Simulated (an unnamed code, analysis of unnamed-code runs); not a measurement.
# Does N_C go to the (001) surface of MgAl2C2?, part 2 of 3

How does the energy of N_C change with depth under the (001) face of MgAl2C2? Model: a cell of 90 host atoms with 1 C taken out and 1 N put in, a symmetric slab with vacuum.

unnamed code; plane-wave PAW DFT, PBE; a slab with vacuum, neutral defects.

So far. Step 2 (The clean slab): On a dense mesh the slab's energy differs by 2 meV an atom, so the sampling is kept; the layers are compared at one sampling, where most of this error should cancel, which was not tested. Step 3 (Does the supercell reconstruct?): Atoms end at most 0.00 Å from the small cell's positions, so the small cell's structure is at least a local minimum.

### Step 4. The defect, layer by layer

Level of this step: plane-wave PAW DFT, PBE, periodic cell with vacuum; relaxation of a neutral defect in a slab; PAW set soft_1 (unnamed code).

Each layer's defect is relaxed from random displacements. Layer 1 is shown in full.

File layer1_M1.relax/input.yaml:

```yaml
crystal:
  lattice:
    - [10.171938, 0.0, 0.0]
    - [-5.085969, 8.809158, 0.0]
    - [0.0, 0.0, 23.0]
  atoms:
    - { symbol: Mg, position: [0.00012283, 0.00118742, 0.37338022] }
    - { symbol: Mg, position: [0.00024273, 0.00118756, 0.62697385] }
    - { symbol: Al, position: [0.1112818, 0.22341576, 0.46206639] }
    - { symbol: Al, position: [0.22231639, 0.11227858, 0.28567948] }
    - { symbol: Al, position: [0.11138076, 0.22339483, 0.71470139] }
    - { symbol: Al, position: [0.22239813, 0.11228953, 0.53829047] }
    - { symbol: C, position: [0.22238753, 0.11230368, 0.44203069] }
    - { symbol: C, position: [0.1111803, 0.22337583, 0.30359448] }
    - { symbol: C, position: [0.222477, 0.1122764, 0.69679055] }
    - { symbol: C, position: [0.11130898, 0.22341088, 0.55834616] }
    - { symbol: Mg, position: [9.455e-05, 0.33450554, 0.37339214] }
    - { symbol: Mg, position: [0.00025015, 0.33450168, 0.62699075] }
    - { symbol: Al, position: [0.1112693, 0.55672985, 0.46208249] }
    - { symbol: Al, position: [0.22228581, 0.44559881, 0.28567177] }
    - { symbol: Al, position: [0.11136208, 0.55674561, 0.71469203] }
    - { symbol: Al, position: [0.22241299, 0.44562844, 0.53829688] }
    - { symbol: C, position: [0.22239554, 0.44563407, 0.44203013] }
    - { symbol: C, position: [0.11120216, 0.55672988, 0.3035775] }
    - { symbol: C, position: [0.22246646, 0.44562134, 0.69678918] }
    - { symbol: C, position: [0.11128903, 0.55673518, 0.55833934] }
    - { symbol: Mg, position: [0.00014663, 0.66785419, 0.37339203] }
    - { symbol: Mg, position: [0.00017898, 0.66782246, 0.62697635] }
    - { symbol: Al, position: [0.11127304, 0.89007437, 0.46206652] }
    - { symbol: Al, position: [0.22230401, 0.77894836, 0.28567252] }
    - { symbol: Al, position: [0.11135082, 0.89005436, 0.71469492] }
    - { symbol: Al, position: [0.22238516, 0.77896431, 0.53830727] }
    - { symbol: C, position: [0.2223655, 0.77894553, 0.44202534] }
    - { symbol: C, position: [0.11119573, 0.89005998, 0.30359064] }
    - { symbol: C, position: [0.22247017, 0.77896228, 0.69678375] }
    - { symbol: C, position: [0.11128105, 0.89007282, 0.55835288] }
    - { symbol: Mg, position: [0.33347535, 0.00117201, 0.37338314] }
    - { symbol: Mg, position: [0.33353795, 0.00119686, 0.62698781] }
    - { symbol: Al, position: [0.44461, 0.22340851, 0.46206634] }
    - { symbol: Al, position: [0.55565133, 0.11228155, 0.2856665] }
    - { symbol: Al, position: [0.44469269, 0.22341175, 0.71469957] }
    - { symbol: Al, position: [0.55570986, 0.11227526, 0.53830017] }
    - { symbol: C, position: [0.55569911, 0.11227314, 0.44202662] }
    - { symbol: C, position: [0.44453429, 0.22338125, 0.30357375] }
    - { symbol: C, position: [0.55581984, 0.11230991, 0.69678822] }
    - { symbol: C, position: [0.44461986, 0.22340597, 0.55834746] }
    - { symbol: Mg, position: [0.33345145, 0.33452428, 0.37338182] }
    - { symbol: Mg, position: [0.33355441, 0.33451616, 0.62695945] }
    - { symbol: Al, position: [0.44461531, 0.5567402, 0.46206911] }
    - { symbol: Al, position: [0.55564305, 0.44559294, 0.28566398] }
    - { symbol: Al, position: [0.44469595, 0.55673452, 0.71469435] }
    - { symbol: Al, position: [0.5557543, 0.44562866, 0.53829708] }
    - { symbol: C, position: [0.5557318, 0.44563723, 0.44202701] }
    - { symbol: C, position: [0.44451631, 0.55669653, 0.30357399] }
    - { symbol: "N", position: [0.55580847, 0.44562752, 0.69678554] }
    - { symbol: C, position: [0.4446346, 0.55673854, 0.55834799] }
    - { symbol: Mg, position: [0.33342708, 0.66782428, 0.37338419] }
    - { symbol: Mg, position: [0.33358001, 0.66785656, 0.62698297] }
    - { symbol: Al, position: [0.44458222, 0.89004721, 0.46207499] }
    - { symbol: Al, position: [0.55564134, 0.77892308, 0.28567545] }
    - { symbol: Al, position: [0.4446958, 0.89008091, 0.71469499] }
    - { symbol: Al, position: [0.55573181, 0.7789555, 0.53829671] }
    - { symbol: C, position: [0.55571117, 0.77895428, 0.4420171] }
    - { symbol: C, position: [0.44453582, 0.89005281, 0.30357018] }
    - { symbol: C, position: [0.55580346, 0.77896236, 0.6967841] }
    - { symbol: C, position: [0.44460974, 0.89005629, 0.55834034] }
    - { symbol: Mg, position: [0.66674143, 0.00113176, 0.37339795] }
    - { symbol: Mg, position: [0.66690355, 0.00118311, 0.62696711] }
    - { symbol: Al, position: [0.77792414, 0.22337547, 0.4620771] }
    - { symbol: Al, position: [0.88895401, 0.11225968, 0.28568395] }
    - { symbol: Al, position: [0.77804691, 0.22340355, 0.71469647] }
    - { symbol: Al, position: [0.889076, 0.11228082, 0.53829335] }
    - { symbol: C, position: [0.88905229, 0.11227616, 0.44203488] }
    - { symbol: C, position: [0.77786857, 0.22339518, 0.30358412] }
    - { symbol: C, position: [0.88916433, 0.11230057, 0.69678768] }
    - { symbol: C, position: [0.77793393, 0.22336641, 0.55834254] }
    - { symbol: Mg, position: [0.66680267, 0.33449143, 0.37338414] }
    - { symbol: Mg, position: [0.66687862, 0.3344875, 0.62699647] }
    - { symbol: Al, position: [0.77796446, 0.55672038, 0.46207497] }
    - { symbol: Al, position: [0.88898782, 0.44562138, 0.28567084] }
    - { symbol: Al, position: [0.77802165, 0.55673149, 0.71469383] }
    - { symbol: Al, position: [0.88905595, 0.44559064, 0.53830803] }
    - { symbol: C, position: [0.88905307, 0.44559402, 0.44202522] }
    - { symbol: C, position: [0.77787001, 0.55671867, 0.3035749] }
    - { symbol: C, position: [0.88913889, 0.44562705, 0.69677817] }
    - { symbol: C, position: [0.77797409, 0.55672832, 0.55834265] }
    - { symbol: Mg, position: [0.66679172, 0.66780801, 0.37339337] }
    - { symbol: Mg, position: [0.66688749, 0.66786103, 0.62698213] }
    - { symbol: Al, position: [0.77793422, 0.89005221, 0.46206692] }
    - { symbol: Al, position: [0.88897361, 0.77894155, 0.28567584] }
    - { symbol: Al, position: [0.7780358, 0.8900759, 0.71468689] }
    - { symbol: Al, position: [0.88906674, 0.77895489, 0.53829525] }
    - { symbol: C, position: [0.88905042, 0.77894475, 0.44202908] }
    - { symbol: C, position: [0.77785638, 0.89004108, 0.30358654] }
    - { symbol: C, position: [0.88913225, 0.77895002, 0.69677475] }
    - { symbol: C, position: [0.77794566, 0.89005947, 0.55834505] }
basis:
  ecutwfc: 420
  xc_grid: 2
hamiltonian:
  xc: pbe
  pseudopotentials: { kind: paw, paw: { folder: soft_1 } }
kpoints:
  mp_grid: { grid: [2, 2, 1] }
magnetization:
  spin_polarized: true
  initial_magnetization: 1
  spin_locking: { lock_magnetization: hard }
scf:
  occupations: { method: fermi_dirac, width: 0.01 }
  max_iter: 100
output:
  forces: true
relax:
  f_tol: 0.03
  max_steps: 90
  random_displacement: { amplitude: 0.05, seed: 8814 }
```

Started as:

```console
dft run input.yaml --threads 32 --pin off --max-ram 84787MiB --backend cuda --events-out ev --progress --plain --runs-dir out --max-vram 78GiB
```

Log:

```text
[...]
Crystal: 90 atoms, lattice volume = 2060.943 Å³
Basis set: ecut = 420 eV, 40121 PW (Γ), exchange–correlation on 144×144×320 points (8 copies of the dense FFT grid, shifted against one another)
[...]
SCF iter  14: F=-63137.027477 eV  HF=-63137.027478 eV  |F-HF|=1.17e-6  |Δ(HF+E_count)|=   1.12e-7  Δρ=3.68e-6 (↑3.68e-6 ↓3.41e-6)  dr2=1.73e-6  dr2_m=2.86e-8  M=1.000 μB ∫|m|=1.062 μB  ethr=2.11e-9  ⟨ [...]
SCF 1 converged in 14 iterations: F = -63137.027477 eV  dr2 = 1.73e-6
[...]
relax step   1: F+E_penalty+E_count = -63137.02747724 eV  Δ(F+E_penalty+E_count) = +0.000e0 eV  max|allowed force component| = 1.198e0 eV/Å  Δτ_max = 0.0000 Å  (14 SCF iters, dr2 threshold 2.25e-5 eV, [...]
[...]
SCF 2 converged in 7 iterations: F = -63138.144905 eV  dr2 = 8.57e-6
[...]
SCF 6 converged in 8 iterations: F = -63138.573631 eV  dr2 = 7.45e-9
relax step   6: F+E_penalty+E_count = -63138.57363119 eV  Δ(F+E_penalty+E_count) = -1.903e-3 eV  max|allowed force component| = 2.213e-2 eV/Å  Δτ_max = 0.0179 Å  (8 SCF iters, accepted)
SCF converged after 8 iterations
[...]
```

The job ended after 11 s (1 × NVIDIA GB200 with 32 threads of Arm Neoverse V2, shared host; peak memory 1.6 GiB; 61 s of CPU time).

Relaxation path:

```csv
step,energy less that of the first step (eV),largest force component (eV/Å)
1,0.0000,1.1985
2,-1.1174,0.7159
3,-1.4603,0.9015
4,-1.5202,0.4773
5,-1.5443,0.0745
6,-1.5462,0.0221
```

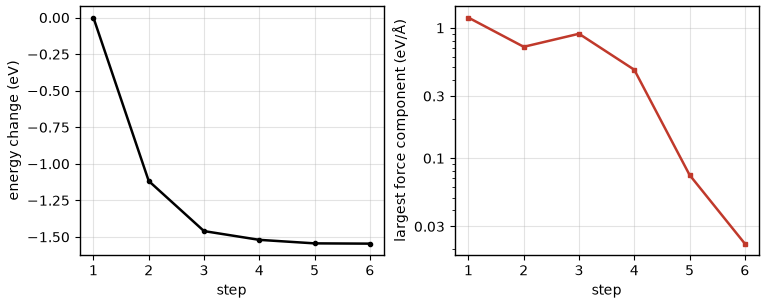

Energy and largest force along the relaxation.

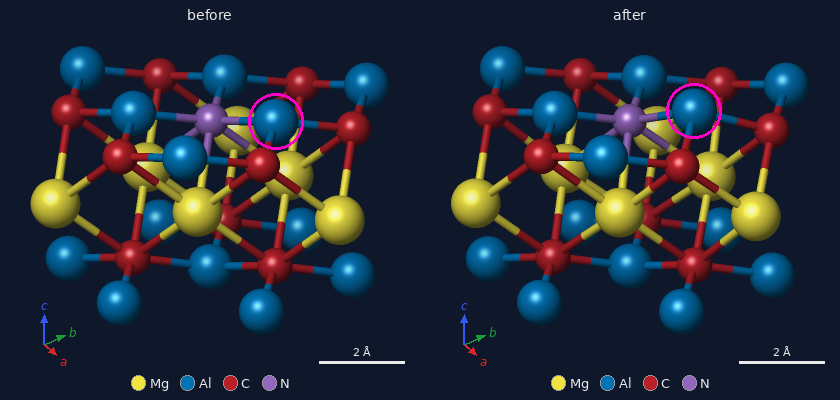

Before and after: the atoms that start within 5 Å of the centre. Al75, which moves most, is ringed if it is among them.

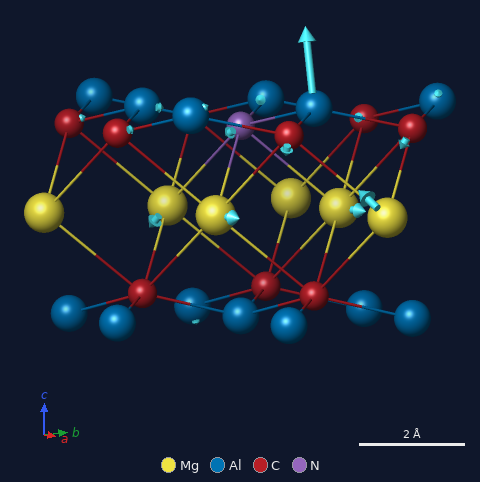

Displacements in the relaxation from the typed sites near the centre, exaggerated, the mean shift taken out; the longest in the cell stands for 0.26 Å.

The atoms that moved most (Å, from the sites as typed, ahead of the random displacement, the mean shift of all atoms taken out):

```csv
atom,dx,dy,dz,length
Al75,-0.035,-0.019,0.258,0.261
Mg22,-0.090,-0.051,0.066,0.122
Mg72,0.064,0.033,-0.005,0.072
Mg42,-0.046,-0.026,-0.047,0.071
Mg82,0.057,0.040,-0.005,0.070
N49,-0.038,-0.023,-0.022,0.050
C79,-0.026,0.000,-0.042,0.049
C89,-0.013,-0.021,-0.042,0.049
```

Neighbours of N49 at the end:

```csv
atom,distance (Å)
Al45,1.953
Al35,1.953
Al75,2.081
Mg42,2.555
Mg72,2.570
Mg82,2.572
C19,3.331
C9,3.332
C39,3.366
C59,3.366
```

All relaxations:

```csv
layer,depth (Å),moment (μB),outcome,structures computed,largest displacement from the input (Å),time
1,0.41,1,converged,6,0.26,11 s
2,3.60,1,converged,7,0.23,13 s
```

The relaxation ends 17 meV an atom lower than the displaced start, with a largest force component of 0.022 eV/Å.

[end of part 2 of 3]

[Logs are printed without paths, hosts, clocks, repeated set-up lines and the standing remarks that a program may print on its own settings, such as how far it seeks lower states.]

[Hosts, paths, dates, database ids (printed as entryN), source tags and the programs' standing remarks are cut or masked in the printed files.]

[Maps of the electrostatic potential energy from the unnamed code leave out the sawtooth potential of an applied field or a dipole correction, so their vacuum need not be flat.]
